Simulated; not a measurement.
**Vibrations at H_i in ScF3 (Pm-3m)**

Aim: the vibrational modes that H_i brings to ScF3 (Pm-3m) at charge +1. Model: a cell of 48 host atoms with 1 H put in, relaxed beforehand.

Program: an electronic-structure code. Level of theory: plane-wave PAW DFT, LDA; finite-displacement force constants among the atoms nearest to a defect, the others at rest. Results are calculated unless marked as measured.

## (1) The structure

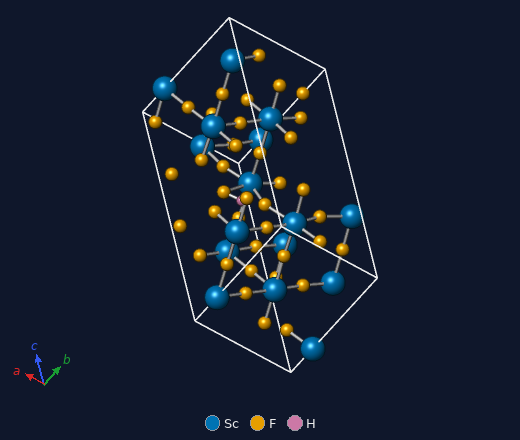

Start, viewed from a free direction; scandium blue, fluorine orange, hydrogen pink. Bonds to atoms that aren't drawn are left out. Some periodic images of atoms are drawn too.

The cell holds 49 atoms: 12 Sc, 36 F and 1 H. Cell: a = 8.884 Å, b = 8.884 Å, c = 11.238 Å, α = 71.6°, β = 71.6°, γ = 66.4°. It derives from ScF3 (space group Pm-3m). Nearest the centre at fractional (0.500, 0.250, 0.500): F14 at 1.00 Å, Sc28 at 1.17 Å, H49 at 1.51 Å, F46 at 2.05 Å, F34 at 2.18 Å, F36 at 2.19 Å, F43 at 2.32 Å, Sc5 at 2.99 Å. The cell carries charge +1.

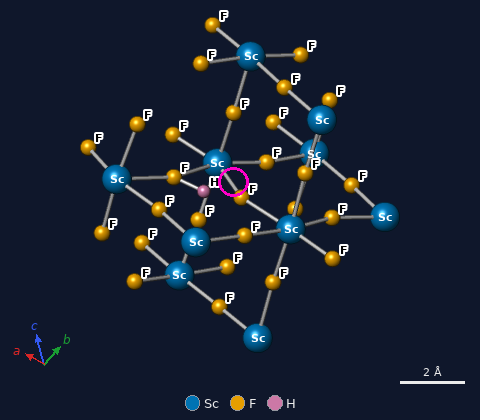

The atoms within 5 Å of the centre. A ring marks the centre wherever it is empty.

The cell's shortest repeat is 8.9 Å.

## (2) Vibrational modes, charge +1

Displacing only the atoms next to the defect is far cheaper than the whole cell and serves for modes that stay there; each atom costs up to six self-consistent solves.

The 5 atoms nearest to the defect's light atom are displaced in turn, the others stay at rest.

phon.qp1/input.yaml reads:

```yaml
crystal:
  lattice:
    - [-2.80940476, 4.86603183, 6.88161697]
    - [5.61880952, 5.0e-08, 6.881617]
    - [5.61880952, 9.73206357, -7.0e-08]
  atoms:
    - { symbol: Sc, position: [-0.00457480412, 0.00145347679, 0.00052867017] }
    - { symbol: Sc, position: [0.00028627294, 0.33646316679, 0.16303712032] }
    - { symbol: Sc, position: [0.00493538742, 0.66417880357, 0.33292953313] }
    - { symbol: Sc, position: [0.49670071418, 0.16617928506, 0.08525609449] }
    - { symbol: Sc, position: [0.50029898931, 0.50078837655, 0.24949975803] }
    - { symbol: Sc, position: [0.50837689329, 0.82957060961, 0.41656590033] }
    - { symbol: F, position: [-0.00553785336, 0.16791855011, 0.08498793588] }
    - { symbol: F, position: [0.00130321206, 0.50162265042, 0.24824335294] }
    - { symbol: F, position: [0.00396536862, 0.83513174436, 0.41482761545] }
    - { symbol: F, position: [0.49898155816, 0.32953231762, 0.17313243278] }
    - { symbol: F, position: [0.50114291613, 0.65912698593, 0.34071240418] }
    - { symbol: F, position: [0.49603401515, 0.99977099789, 0.00152825365] }
    - { symbol: F, position: [0.49569080197, -0.00228099842, 0.2520056436] }
    - { symbol: F, position: [0.54908527902, 0.31036059742, 0.41514479406] }
    - { symbol: F, position: [0.47517108575, 0.67247450594, 0.09202433971] }
    - { symbol: F, position: [0.9894004333, 0.17183554189, 0.33454445448] }
    - { symbol: F, position: [1.00607995805, 0.49980515472, -0.00479281352] }
    - { symbol: F, position: [1.01823574083, 0.82642294597, 0.16372069893] }
    - { symbol: F, position: [0.24760086841, 0.24544526013, 0.13157978542] }
    - { symbol: F, position: [0.25445240403, 0.55932052365, 0.31684685371] }
    - { symbol: F, position: [0.25549329111, 0.91470418776, 0.46461033379] }
    - { symbol: F, position: [0.74594035358, 0.08301779099, 0.0446148382] }
    - { symbol: F, position: [0.74855597927, 0.42529285532, 0.20376558934] }
    - { symbol: F, position: [0.75484117336, 0.76027129864, 0.36923868925] }
    - { symbol: Sc, position: [0.01305928446, -0.00263269233, 0.49634299898] }
    - { symbol: Sc, position: [-0.02354588882, 0.34096528048, 0.67019679712] }
    - { symbol: Sc, position: [-0.01268437414, 0.67345591835, 0.83216172587] }
    - { symbol: Sc, position: [0.46879418243, 0.16443425077, 0.60060985454] }
    - { symbol: Sc, position: [0.48303419175, 0.50517217839, 0.75387139774] }
    - { symbol: Sc, position: [0.49152770194, 0.83122164795, 0.92330407748] }
    - { symbol: F, position: [-0.01046037805, 0.1692784206, 0.58372598557] }
    - { symbol: F, position: [-0.0136297856, 0.50698114551, 0.74792345439] }
    - { symbol: F, position: [-0.00740432112, 0.83765511182, 0.91489915421] }
    - { symbol: F, position: [0.48502460225, 0.33564263366, 0.66629839368] }
    - { symbol: F, position: [0.48700597271, 0.66812098197, 0.83802911411] }
    - { symbol: F, position: [0.49860788875, 1.00447938569, 0.50117771933] }
    - { symbol: F, position: [0.512698904, -0.00784930731, 0.75047678918] }
    - { symbol: F, position: [0.48123981245, 0.3380344723, 0.92037885731] }
    - { symbol: F, position: [0.50621955543, 0.66675298846, 0.58474200362] }
    - { symbol: F, position: [0.99314144818, 0.1708703239, 0.83383885001] }
    - { symbol: F, position: [0.97929699586, 0.50543533569, 0.50280522694] }
    - { symbol: F, position: [0.96623, 0.84904271329, 0.66670669457] }
    - { symbol: F, position: [0.23192463927, 0.25753713086, 0.61975442542] }
    - { symbol: F, position: [0.23651903689, 0.59755992951, 0.77688225306] }
    - { symbol: F, position: [0.24526592113, 0.93037804265, 0.94772838742] }
    - { symbol: F, position: [0.7433469376, 0.11194737546, 0.51640008436] }
    - { symbol: F, position: [0.7317493224, 0.40917219386, 0.71498112424] }
    - { symbol: F, position: [0.73954055751, 0.73907794521, 0.88752406297] }
    - { symbol: H, position: [0.68575112544, 0.21357420807, 0.44343810027] }
  host:
    repeats: [1, 1, 2]
    atoms:
      - { symbol: Sc, position: [0.0, 0.0, 0.0] }
      - { symbol: Sc, position: [0.0, 0.33333333, 0.33333333] }
      # ... 22 more atoms of the perfect host
total_charge: 1
basis:
  ecutwfc: 420
  xc_grid: 2
hamiltonian:
  xc: lda
kpoints:
  mp_grid: { grid: [1, 1, 1] }
scf:
  occupations: { method: fermi_dirac, width: 0.01 }
  max_iter: 60
output: {}
checkpoint:
  read: "../qp1.relax_smeared.run"
  write: "../phon.qp1.run"
  compress: false
  write_wavefunctions: false
  write_every: 100000
phonons:
  supercell: [1, 1, 1]
  displaced_sites: [13, 15, 27, 45, 48]
```

Run with:

```console
$ dft run input.yaml --threads 4 --pin off --max-ram 7536MiB --backend cpu --events-out ev --progress --plain --runs-dir out
```

Numbers of over 12 decimals in the logs are rounded to 6 here.

Log:

```text
[... repeated set-up lines and file paths are left out, and long positions are rounded to six places ...]
Engine: dft, x86_64-unknown-linux-gnu
Pseudopotentials: kind: paw
Pseudopotential: Sc, paw, valence charge 11, recommended cutoff 420 eV (normal), Sc.paw
Pseudopotential: F, paw, valence charge 7, recommended cutoff 420 eV (normal), F.paw
Pseudopotential: H, paw, valence charge 1, recommended cutoff 420 eV (normal), H.paw
Functional definition: SPW92
  exchange = slater_x
  correlation = pw_c
Crystal: 49 atoms, lattice volume = 752.610 Å³
Basis set: ecut = 420 eV, 14745 PW (Γ), exchange–correlation on 120×120×160 points (8 copies of the dense FFT grid, shifted against one another)
Bands: 241, of which v1, the nominal top of the filled ones, is band 192 counted from 1 (191 counted from 0)
Symmetry: 1 space group operations
k-points: 1
Non-local potential: Sc, projectors of the file, l = 0: 3, l = 1: 2, l = 2: 3, l = 3: 1
Non-local potential: F, projectors of the file, l = 0: 2, l = 1: 2, l = 2: 1
Non-local potential: H, projectors of the file, l = 0: 2, l = 1: 1
PAW form: soft (Blöchl's): semilocal exchange-correlation on the pseudo side does not see the compensation charge
PAW frozen core: Sc, regenerated for the run's functional, and the local potential with it (the file was generated under x = pbe(κ = 0.804, μ = 0.219515), c = pbe(β = 0.066725))
PAW frozen core: F, regenerated for the run's functional, and the local potential with it (the file was generated under x = pbe(κ = 0.804, μ = 0.219515), c = pbe(β = 0.066725))
PAW one-centre angular grid: Sc, 590 points (default); XC on 64 Gauss nodes
PAW one-centre angular grid: F, 110 points (default); XC on 64 Gauss nodes
PAW one-centre angular grid: H, 110 points (default); XC on 64 Gauss nodes
Initial density: read from a saved state, or passed on in memory by an earlier SCF of this step, an earlier step, the calling program or the single point that the run made first
Stability of the state it starts from, as read at its close in the unpolarized treatment: not read negative (Ritz values of 1 − χ₀K, real part plus size of imaginary part, from 1.1 to 1.6, by its mixing steps under no symmetry)
Initial wavefunctions: those read from a saved state, or passed on in memory by an earlier step or the calling program
Functional: x = slater, c = lda
iter 1 solved again at ethr=5.63e-12 eV; its pass at ethr=3.10e-3 eV (dr2=2.16e-8 eV) is discarded
SCF iter   1: F=—  HF=-53752.118397 eV  |F-HF|=—  |Δ(HF+E_count)|=         —  Δρ=2.03e-6  dr2=2.15e-8  ethr=5.63e-12  ⟨swp⟩=3.0  Hψ=682  notcnv=0
preconditioner: auto → Resta (q_TF=auto, 2.439 Å⁻¹)  ε∞=3.2  [insulator: Δε(μ)=6.311 eV  Ē_g=17.261 eV  σ=0.010 eV  W_gap=1.00  n_scr=198 (ndim 8)  ℏωp=25.7 eV  f_vac=0.282  D(μ)=0.00/eV (n_scr^D=0)  ε∞_Penn≈3.2]
SCF iter   2: F=—  HF=-53752.118397 eV  |F-HF|=—  |Δ(HF+E_count)|=   2.92e-9  Δρ=6.29e-7  dr2=3.68e-9  ethr=5.59e-12  ⟨swp⟩=2.0  Hψ=358  notcnv=0
SCF iter   3: F=—  HF=-53752.118397 eV  |F-HF|=—  |Δ(HF+E_count)|=  4.29e-10  Δρ=3.19e-7  dr2=1.61e-9  ethr=1.00e-12  ⟨swp⟩=2.0  Hψ=365  notcnv=0
SCF iter   4: F=—  HF=-53752.118397 eV  |F-HF|=—  |Δ(HF+E_count)|=  8.08e-10  Δρ=3.64e-7  dr2=7.79e-10  ethr=1.00e-12  ⟨swp⟩=2.0  Hψ=322  notcnv=0
SCF iter   5: F=-53752.118397 eV  HF=-53752.118397 eV  |F-HF|=1.46e-11  |Δ(HF+E_count)|=    0.00e0  Δρ=7.98e-8  dr2=4.80e-11  ethr=1.00e-12  ⟨swp⟩=4.0  Hψ=869  notcnv=0
SCF 1 converged in 5 iterations: F = -53752.118397 eV  dr2 = 4.80e-11
[...]
SCF 2 converged in 10 iterations: F = -53752.118326 eV  dr2 = 7.69e-13
[...]
SCF 3 converged in 4 iterations: F = -53752.118328 eV  dr2 = 5.74e-12
[...]
SCF 4 converged in 10 iterations: F = -53752.118328 eV  dr2 = 9.30e-13
[...]
SCF 5 converged in 4 iterations: F = -53752.118330 eV  dr2 = 5.75e-12
[...]
SCF 6 converged in 10 iterations: F = -53752.118334 eV  dr2 = 1.09e-12
[...]
SCF 7 converged in 5 iterations: F = -53752.118328 eV  dr2 = 1.91e-12
[...]
SCF 8 converged in 9 iterations: F = -53752.118381 eV  dr2 = 1.46e-12
[...]
SCF 9 converged in 6 iterations: F = -53752.118380 eV  dr2 = 1.00e-12
[...]
SCF 10 converged in 9 iterations: F = -53752.118354 eV  dr2 = 2.47e-12
[...]
SCF 11 converged in 5 iterations: F = -53752.118348 eV  dr2 = 2.18e-12
[...]
SCF 12 converged in 8 iterations: F = -53752.118377 eV  dr2 = 3.37e-12
[...]
SCF 13 converged in 5 iterations: F = -53752.118381 eV  dr2 = 4.90e-12
[...]
SCF 14 converged in 9 iterations: F = -53752.118382 eV  dr2 = 2.05e-12
[...]
SCF 27 converged in 4 iterations: F = -53752.118390 eV  dr2 = 2.91e-12
[...]
SCF 28 converged in 9 iterations: F = -53752.118362 eV  dr2 = 1.75e-12
[...]
SCF 29 converged in 5 iterations: F = -53752.118356 eV  dr2 = 1.16e-12
[...]
SCF 30 converged in 9 iterations: F = -53752.118372 eV  dr2 = 3.81e-12
[...]
SCF 31 converged in 4 iterations: F = -53752.118378 eV  dr2 = 4.60e-12
SCF converged after 5 iterations
Free energy (F): -53752.118397 eV
Harris-Foulkes:  -53752.118397 eV  (|F-HF|=1.46e-11)
Internal energy: -53752.118397 eV  (E = F + TS)
E sigma→0 (E₀):  -53752.118397 eV
Fermi energy:    2.783158 eV
--- Per-component energies (eV) ---
  E_band       = -4681.865239
  E_kinetic    = 10542.269957
  E_local      = -40049.645974  (includes V_loc(G=0)·N_el)
  E_nonlocal   = 3691.978144
  E_hartree    = 15054.299687
  E_xc         = -4056.345548
  E_vxc        = -5191.993273  (∫ρ·V_xc dr)
  E_paw        = -17650.031632  (= ΣΔE_a)
  E_vpaw       = -3783.145544  (= ΣTr[D̂ρ^β])
  E_aug_tail   = 0.072393  (compensation charges beyond the density's cutoff)
  E_ewald      = -21292.451558
  E_core_change = 7.736135  (= ΣΔE_core)
  E_smearing   = -0.000000  (= −TS)
  E_closure    = 0.000000  (closes the sum)
  E_deformation_potential = 10.973350  (in the stress; not in F)
  Σ components = -53752.118397   (vs F -53752.118397, Δ=0.00e0)
--- Forces (eV/Å), atoms counted from 1 ---
  atom   1  Sc    -0.00011065     0.00028962     0.00020884
  atom   2  Sc     0.00021201    -0.00057135     0.00044106
  [... 2 atoms left out ...]
  atom   5  Sc    -0.00021045     0.00006873    -0.00033063
  [... 8 atoms left out ...]
  atom  14  F      0.00023251     0.00139322    -0.00083458
  [... 5 atoms left out ...]
  atom  20  F      0.00095539     0.00000239    -0.00074938
  [... 7 atoms left out ...]
  atom  28  Sc    -0.00039385    -0.00031087     0.00134262
  [... 5 atoms left out ...]
  atom  34  F     -0.00037786    -0.00004418     0.00012450
  [... 1 atom left out ...]
  atom  36  F     -0.00032841     0.00033002     0.00054834
  atom  37  F      0.00035898    -0.00041760    -0.00021618
  [... 5 atoms left out ...]
  atom  43  F     -0.00100454     0.00047871     0.00061904
  [... 2 atoms left out ...]
  atom  46  F      0.00081155     0.00107750    -0.00164862
  [... 2 atoms left out ...]
  atom  49  H     -0.00014017    -0.00356752     0.00185598
  max |Σ_I F_I| component: 5.68e-7 eV/Å
--- Band table (eV) ---
  k-point 0: bands = ["-46.0800", "-45.6746", "-45.6656", "-45.5243", [... 233 left out ...] "8.8156", "8.9552", "9.0488", "9.0708"]
--- Phonons: 30 displaced members + reference (amplitude 0.0025 Å, Σ member SCF iterations 207) ---
  symmetry images taken by strict's conditions (phonons.symmetry_images: auto; settled by no image being taken that strict refuses)
  force constants formed among 5 of 49 sites (F 13, F 15, Sc 27, F 45, H 48); the other 44 at rest. The modes move the named sites alone.
  the frequencies, the zero-point energy and the sums are of the block with the acoustic sum rule laid on its rows. Row sums over every site: 1.2e-4 eV/Å² at the most
  transpose residual: 2.8e-4 eV/Å²
  largest component of a force at the reference: 3.6e-3 eV/Å on a named site, 1.4e-3 eV/Å on a site at rest
  frequencies among the named sites at Γ of the cell (cm⁻¹): 120.78 138.77 149.45 167.64 179.79 254.33 328.98 339.33 362.24 380.80 494.37 612.30 950.97 1250.24 1902.00
  unstable modes among the named sites: 0
  frequencies as built, with no sum rule (cm⁻¹): 120.78 138.77 149.45 167.64 179.79 254.33 328.97 339.33 362.24 380.80 494.37 612.30 950.96 1250.23 1902.00
  zero-point energy: 0.473123 eV/cell   skipped modes (ω ≤ 0): 0
  not written: the harmonic force-constant file, the file of eigenvectors (these modes' are written with the force constants), the density of states and the dispersion, which are of every site
```

The job ended after 53 s (4 threads of Intel Xeon 6975P-C (Granite Rapids), shared host; peak memory 0.97 GiB).

Frequencies (cm⁻¹): 121, 139, 149, 168, 180, 254, 329, 339, 362, 381, 494, 612, 951, 1250, 1902.

The highest modes, neighbours within 0.3 cm⁻¹ together, with the atoms that hold the largest share of the mass-weighted motion:

```
mode (cm⁻¹)  modes  mostly on  share
       1902      1        H49   0.95
       1250      1        H49   0.97
        951      1        H49   0.95
        612      1  2 F atoms   0.96
        494      1        F16   0.97
        381      1       Sc28   0.74
        362      1       Sc28   0.99
        339      1       Sc28   0.90
        329      1  2 F atoms   0.90
        254      1  3 F atoms   0.71
        180      1  3 F atoms   0.99
        168      1        F16   0.92
```

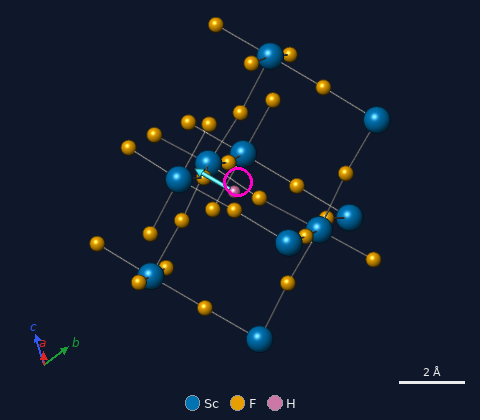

Displacements in the mode at 1902 cm⁻¹; arrows are exaggerated. A ring marks the centre wherever it is empty.

The same force constants with one atom's mass changed (harmonic; one of equivalent atoms and modes; a selection: the three modes with most weight on each atom were tried, and rows pass where the shift fits the atom's share). 0.113 u is the muon, whose zero-point motion makes the harmonic value poor.

```
atom  mass (u)  new mass (u)  mode (cm⁻¹)  with the new mass (cm⁻¹)  old over new
 H49     1.008         0.113         1902                      5548         0.343
 H49     1.008         0.113         1250                      3677         0.340
 H49     1.008         0.113          951                      2779         0.342
 H49     1.008         2.014         1902                      1381         1.377
 H49     1.008         2.014         1250                       900         1.389
 H49     1.008         2.014          951                       688         1.382
 H49     1.008         3.016         1902                      1160         1.640
 H49     1.008         3.016         1250                       751         1.665
 H49     1.008         3.016          951                       576         1.652
```

## (3) Summary of results

```
atoms displaced      : 5
highest modes        : 1902, 1250, 951, 612 cm⁻¹
highest mode lies on : H49, share 0.95
```

In words: The highest mode among the displaced atoms lies at 1902 cm⁻¹, with a share of 0.95 on H49. More than 3 % above the host's highest zone-centre mode (690 cm⁻¹, from a linear-response run of the host's unit cell, which may be at another functional or a lower cutoff, so it is good to some per cent) lie 1902 cm⁻¹ (H49), 1250 cm⁻¹ (H49), 951 cm⁻¹ (H49). A mode above the host's spectrum can't spread into the crystal, and holding atoms can only lower the highest mode, so that one is local unless the host has higher modes off the zone centre. In the relaxed cell the nearest neighbours of H49 are F46 at 1.08 Å, F14 at 1.25 Å and Sc28 at 2.25 Å. Deuterium moves the 1902 cm⁻¹ mode to 1381 cm⁻¹, a ratio of 1.377 against √2 = 1.414 for a hydrogen on a fixed wall. These values are harmonic: anharmonicity lowers a free stretch of hydrogen by some per cent, and for hydrogen in a short hydrogen bond or a bridge it is much larger. Limits: harmonic modes at zero temperature, the far atoms held, one cell of 49 atoms sampled at the zone centre, and LDA's own bond lengths, which move frequencies by a few per cent.

[Logs are printed without paths, hosts, clocks, repeated set-up lines and the standing remarks that a program may print on its own settings, such as how far it seeks lower states.]

[Hosts, paths, dates, database ids (printed as entryN), source tags and the programs' standing remarks are cut or masked in the printed files.]

[For some hosts the program warned that the k-mesh of the response run may be too coarse for force constants and the static dielectric constant; such warnings are not shown here.]
